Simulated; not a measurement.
# Infrared lines of RbBr

RbBr (space group Pm3̄m, No. 221), a = 3.967 Å. The modes were computed with LDA by linear response. Each line is drawn with a width of 4 cm⁻¹, chosen for the plot; the lines are those of transverse modes, and the longitudinal ones of polar modes lie higher.

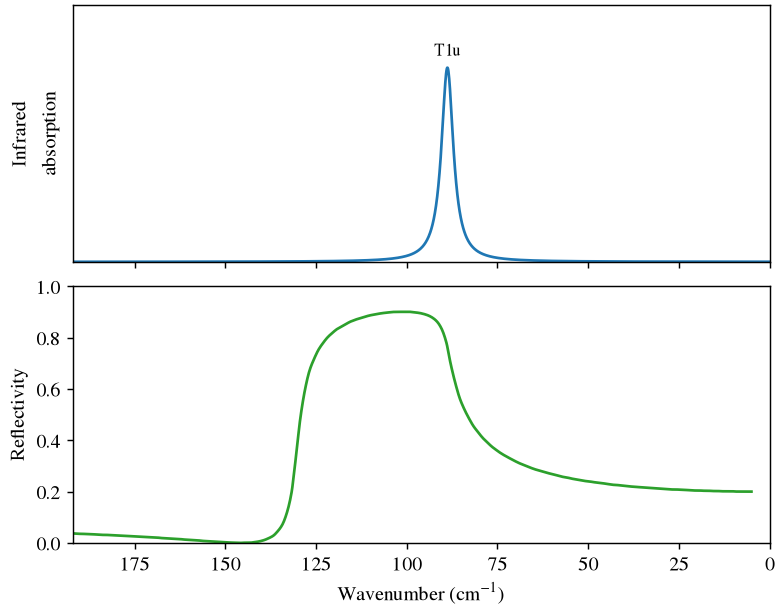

With two atoms in the primitive cell there are 3 optical modes. The two transverse ones lie at 88.8 cm⁻¹; the longitudinal one is lifted by its electric field. The crystal has a centre of inversion, so no mode shows in both spectra. The vibrations raise the dielectric constant from 3.17 (electrons alone) to 6.83. By the Lyddane–Sachs–Teller relation the longitudinal partner of the single infrared mode then lies at 130 cm⁻¹. More than 80 % of the light is reflected from about 90 to 120 cm⁻¹: the reststrahlen band. The reflectivity treats each mode as an oscillator whose damping is assumed to be 2 % of its frequency.

This is not the usual form of RbBr, which has the space group Fm3̄m.

Cost of the run (DFPT phonons and Raman tensors, LDA, RbBr, 2 atoms, k-mesh 6×6×6, cutoff 598.6 eV): 35 s of wall time on 2 threads of Intel Xeon Platinum 8375C at 2.90GHz (Ice Lake), shared host.
